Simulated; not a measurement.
# V_Al-Bi_N in AlN (F-43m), charge +1, part 2 of 2

How does the lattice of AlN (F-43m) respond to V_Al-Bi_N at charge +1, and which states lie at the filling edge? The model is a cell of 54 host atoms with 1 site emptied and Bi put on another atom's site.

Plane-wave PAW DFT, r2SCAN; relaxation and single points of a defect supercell at fixed charge in a uniform background.

So far: The starting structure; Relaxing the atoms, r2SCAN.

## Step 2: Relaxing the atoms, r2SCAN (continued)

Level of this step: plane-wave PAW DFT, r2SCAN; relaxation of all atoms of a defect supercell at fixed charge in a uniform background; PAW set soft_1.

Relaxation path:

```tsv
step	energy less that of the first step (eV)	largest force component (eV/Å)
1	0.0000	17.9958
2	-12.0463	8.5426
3	-16.3936	6.0464
4	-18.8805	4.8932
5	-20.3490	3.4804
6	-21.1592	1.8406
7	-21.5376	0.4868
8	-21.2767	1.9043
9	-21.6620	0.1149
10	-21.6711	0.1261
11	-21.6773	0.0921
12	-21.6840	0.0541
13	-21.5173	1.0494
14	-21.6855	0.0387
15	-21.6861	0.0267
16	-21.6862	0.0193
```

Relaxation steps 8, 13 were tried and not accepted.

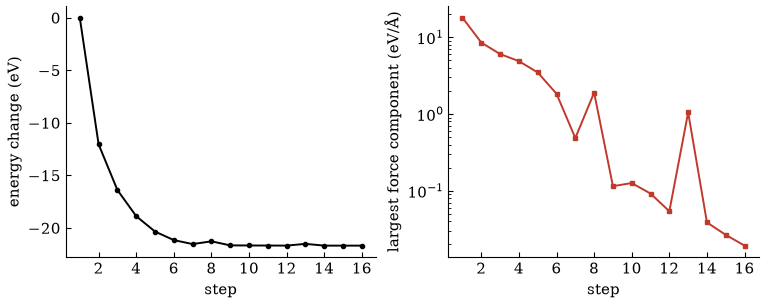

Energy and largest force along the relaxation.

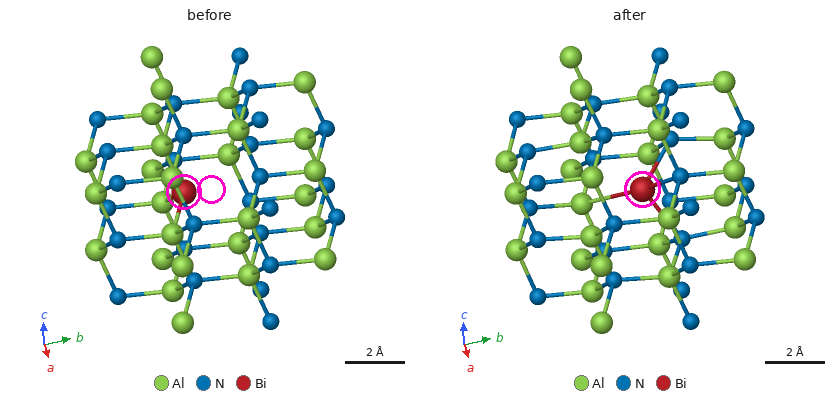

Before and after: the atoms that start within 5 Å of the centre. Bi30, which moves most, is ringed if it is among them. A ring with no atom in it marks the empty centre.

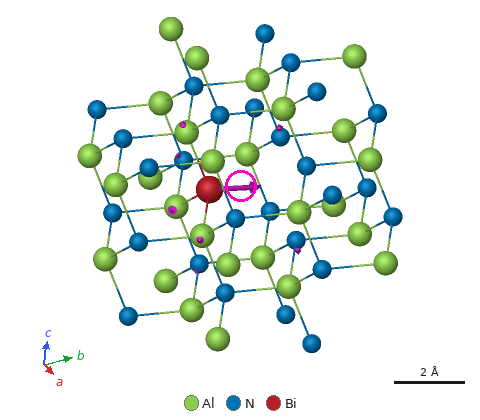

Displacements in the relaxation from the typed sites near the centre, scaled, the mean shift taken out; the longest in the cell stands for 1.36 Å. A ring marks the centre wherever it is empty.

The atoms that moved most (Å, from the sites as typed, ahead of the random displacement, the mean shift of all atoms taken out):

```tsv
atom	dx	dy	dz	length
Bi30	0.660	-0.981	0.662	1.355
Al29	-0.145	-0.244	-0.145	0.318
N34	-0.147	-0.043	0.129	0.200
N18	0.129	-0.043	-0.146	0.199
Al46	-0.051	0.164	0.083	0.191
Al25	0.083	0.164	-0.050	0.190
N12	0.007	-0.023	-0.089	0.092
N28	-0.088	-0.023	0.007	0.092
```

The largest force component ends at 0.0193 eV/Å, within the tolerance of 0.02 eV/Å. The energy fell by 21.69 eV, counted from the randomly displaced start.

Neighbours of the ideal centre at the end:

```tsv
atom	distance (Å)
Bi30	0.466
N35	2.404
N34	2.534
N18	2.541
Al46	2.544
Al25	2.551
Al29	2.645
N45	3.218
Al52	3.229
N8	3.229
Al31	3.234
Al33	3.274
```

## Step 3: Levels and charges at this geometry

Defect states can disperse in a cell of this size, so the energy is taken again at a 2×2×2 shifted mesh, on the relaxed structure. This run also reports how far each state near the gap is spread.

The sampling is now a 2×2×2 shifted mesh.

Input file qp1.point/input.yaml:

```yaml
crystal:
  checkpoint: "../qp1.relax.run"
  host: checkpoint
total_charge: 1
basis:
  ecutwfc: 500
  xc_grid: 2
hamiltonian:
  xc: r2scan
  pseudopotentials: { kind: paw, paw: { folder: soft_1 } }
kpoints:
  mp_grid: { grid: [2, 2, 2], shift: [0.5, 0.5, 0.5] }
scf:
  occupations: { method: fermi_dirac, width: 0.01 }
  max_iter: 80
output:
  forces: true
  eigenvalues: true
  charged_corrections:
    epsilon: 4.64
    static_epsilon: 8.51
    defect_position: [0.375, 0.541667, 0.708333]
  eigenstates: { localisation: true }
  populations: true
checkpoint:
  read: "../qp1.relax.run"
  write: "../qp1.point.run"
  compress: false
  write_wavefunctions: false
  write_every: 100000
```

Launch:

```console
> dft run input.yaml --threads 4 --pin off --max-ram 7536MiB --backend cpu --events-out ev --progress --plain --runs-dir out
```

Numbers of over 12 decimals in the logs are rounded to 6 here.

The log of the run:

```text
[...]
crystal.checkpoint: the structure is that of <dir>, a `relax` run, at its step 16: its result, under r2scan at a charge of 1 e; 53 atoms read, 0 with a starting moment; crystal.structure_sha256 for this input is
[...]
Crystal: 53 atoms, lattice volume = 563.102 Å³
Basis set: ecut = 500 eV, 14331 PW (Γ), exchange–correlation on 144×144×144 points (8 copies of the dense FFT grid, shifted against one another)
Bands: 164, of which v1, the nominal top of the filled ones, is band 111 counted from 1 (110 counted from 0)
Symmetry: 1 space group operations
[...]
k-points: 4 of 8 (time reversal used)
[...]
SCF iter   8: F=-36554.093299 eV  HF=-36554.093299 eV  |F-HF|=1.42e-9  |Δ(HF+E_count)|=   6.96e-8  Δρ=2.04e-6  dr2=2.52e-8  dr2_τ=1.97e-9  ethr=4.50e-11  ⟨swp⟩=12.0  Hψ=3645  notcnv=0
SCF 1 converged in 8 iterations: F = -36554.093299 eV  dr2 = 2.52e-8
[...]
SCF converged after 8 iterations
Free energy (F): -36554.093299 eV
[...]
Internal energy: -36554.093299 eV  (E = F + TS)
E sigma→0 (E₀):  -36554.093299 eV
Fermi energy:    9.976850 eV
[...]
--- Forces (eV/Å), atoms counted from 1 ---
  atom   1  Al     0.04630192     0.01759458     0.02560037
  atom   2  N     -0.03629072    -0.05458354    -0.05206828
  [... 5 atoms left out ...]
  atom   8  N     -0.01747687    -0.02112098    -0.03555773
  [... 9 atoms left out ...]
  atom  18  N     -0.11819809    -0.16913028     0.07862480
  [... 6 atoms left out ...]
  atom  25  Al    -0.25211729     0.01780923    -0.03411487
  [... 3 atoms left out ...]
  atom  29  Al    -0.07281580     0.14211066    -0.07554464
  atom  30  Bi     0.27336706    -0.08656835     0.25323164
  [... 3 atoms left out ...]
  atom  34  N      0.08166216    -0.16769019    -0.11975917
  atom  35  N     -0.24422416     0.00173904    -0.24182841
  [... 9 atoms left out ...]
  atom  45  N     -0.03469991    -0.02266924    -0.01676949
  atom  46  Al    -0.03115558     0.02025048    -0.25459645
  [... 5 atoms left out ...]
  atom  52  Al    -0.02586112     0.10764851     0.10048149
  [... 1 atom left out ...]
  max |Σ_I F_I| component: 3.23e-2 eV/Å
--- Charged-cell corrections in eV (Makov–Payne, q = +1.000 e, ε = 4.640 of the electrons, 8.510 with the ions) ---
[...]
E_corr1          = +0.542727  (monopole, q²α_M/2εL)
  F Makov-Payne    = n/a  (the rows are of the electrons' constant alone; dft place-levels tells what screens the charge)
[...]
--- Band table (eV) ---
[...]
[... further k-points left out ...]
--- Löwdin populations: 53 sites ---
  site symbol       q [e]
     0     Al      1.8744
     1      N      6.0435
  [... 5 atoms left out ...]
     7      N      6.0215
  [... 9 atoms left out ...]
    17      N      5.9848
  [... 6 atoms left out ...]
    24     Al      2.0827
  [... 3 atoms left out ...]
    28     Al      2.0020
    29     Bi     13.9958
  [... 3 atoms left out ...]
    33      N      5.9850
    34      N      5.9837
  [... 9 atoms left out ...]
    44      N      6.0215
    45     Al      2.0827
  [... 5 atoms left out ...]
    51     Al      1.8811
  [... 1 atom left out ...]
  spilling = 0.007859 (of n_electrons = 222.000000)
```

Elapsed: 45 s, on 4 threads of Arm Neoverse V1, shared host; peak memory 2.5 GiB; 2.8 min of CPU time.

Under r2SCAN at a 2×2×2 shifted mesh the largest force component on this structure is 0.27 eV/Å, so it isn't at rest in these settings.

From eigenstates.tsv, first k-point; energies on the run's zero. The participation number counts the atoms that a state is spread over, of 53; bands count from 0.

```tsv
spin	band	energy (eV)	occupation	participation	largest share on	share
both	105	6.706	2.00	26.8	N53	0.07
both	106	6.722	2.00	28.5	N35	0.09
both	107	6.783	2.00	19.5	N49	0.13
both	108	6.942	2.00	26.1	N37	0.06
both	109	6.996	2.00	23.9	N49	0.07
both	110	9.693	2.00	11.2	Bi30	0.23
both	111	10.552	0.00	10.8	Bi30	0.19
both	112	11.024	0.00	9.2	Bi30	0.25
both	113	12.043	0.00	41.1	Al29	0.05
both	114	12.153	0.00	42.3	Al29	0.06
both	115	12.241	0.00	43.7	Al9	0.05
```

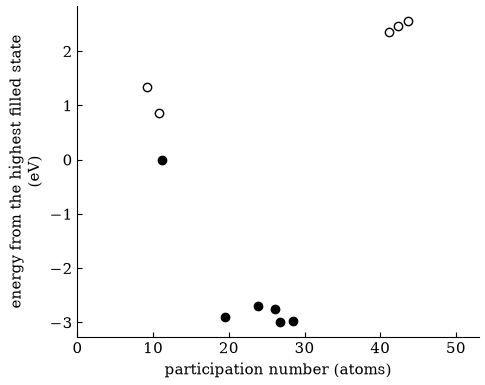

States next to the filling edge at the first k-point: energy against spread. Filled marks are occupied, open marks empty.

Under r2SCAN at the first k-point of a 2×2×2 shifted mesh, the highest filled state is spread over 11 of 53 atoms, and the lowest empty one, 0.86 eV above it, is spread over 11 of 53 atoms.

Valence electrons by atom (Löwdin), nearest atoms first, with the excess over far atoms of the same element, which can also hold differences between inequivalent host sites (the log counts sites from 0):

```tsv
atom	distance from the centre (Å)	electrons	excess
Bi30	0.47	13.996	-
N35	2.40	5.984	-0.057
N34	2.53	5.985	-0.056
N18	2.54	5.985	-0.056
Al46	2.54	2.083	0.207
Al25	2.55	2.083	0.207
Al29	2.65	2.002	0.127
N45	3.22	6.022	-0.019
```

From the caveats of place-levels on the r2SCAN run of this state at a 2×2×2 shifted mesh, each cut to its opening words:

- charge +1: it parts from the run at its places by a charge that spreads by about 1.8 Å along one vector (1.3 Å or more is wide), by its potential at epsilon 4.64, taken [...]
- charge +1: the host's ions (past the first shell or, of a walk that freed a part, those that it held) aren't shown at rest: they stand up to 0.092 Å off their sites, 1.54 [...]
- charge +1: its displacements don't fall off away from the defect: farther atoms stand 0.026 Å off the host's places

## Step 4: Outcome

```yaml
charge: +1
total_moment: none, the run has no spin polarisation
energy_over_the_lowest_state_of_this_charge_uncorrected: 0.25 eV
energy_gained_in_the_first_finished_relaxation_of_this_state_as_set_up: 21.69 eV, from the randomly displaced start
largest_displacement_from_the_ideal_sites: 1.36 Å
atoms_nearest_to_the_centre: Bi 0.47, N 2.40, N 2.53, N 2.54, Al 2.54, Al 2.55 Å
correction_by_place_levels_image_charge_and_alignment_r2scan: 0.66 eV
highest_filled_state_at_the_first_k_point: spread over 11 of 53 atoms
lowest_empty_state_at_the_first_k_point: 0.86 eV above it, spread over 11 of 53 atoms
```

What this shows: At charge +1 the cell relaxes by 21.69 eV from its start (a figure that depends in part on that start) in its first finished relaxation; after the last one (r2SCAN) atoms stand up to 1.36 Å from the ideal sites; at the first k-point the highest filled state is spread over 11 of 53 atoms and the lowest empty one lies 0.86 eV above it. place-levels (r2SCAN) holds charge +1 at 2 μB (lowest) and 0 μB (0.25 eV over the lowest), and puts (+1/0) at 3.00 eV above the valence top, with a gap of 3.92 eV. Another run of this charge, with another spin or start, lies 0.25 eV lower under r2SCAN at a 2×2×2 shifted mesh, so this is not the ground state. The energy fell by 21.686 eV from the randomly displaced start; against the sites as typed, Bi30 ends farthest off, by 1.36 Å, once the mean shift is taken out. What this leaves open: r2SCAN makes the gap too small and tends to spread out bound carriers; spin–orbit coupling, which can matter with heavy atoms, is left out; force components of up to 0.27 eV/Å remain in a run at the final settings.

[Logs are printed without paths, hosts, clocks, repeated set-up lines and the standing remarks that a program may print on its own settings, such as how far it seeks lower states.]

[Hosts, paths, dates, database ids (printed as entryN), source tags and the programs' standing remarks are cut or masked in the printed files.]

[A defect's name tells the site on which it was built; relaxed atoms can leave that site.]

[For some hosts the program warned that the k-mesh of the response run may be too coarse for force constants and the static dielectric constant; such warnings are not shown here.]
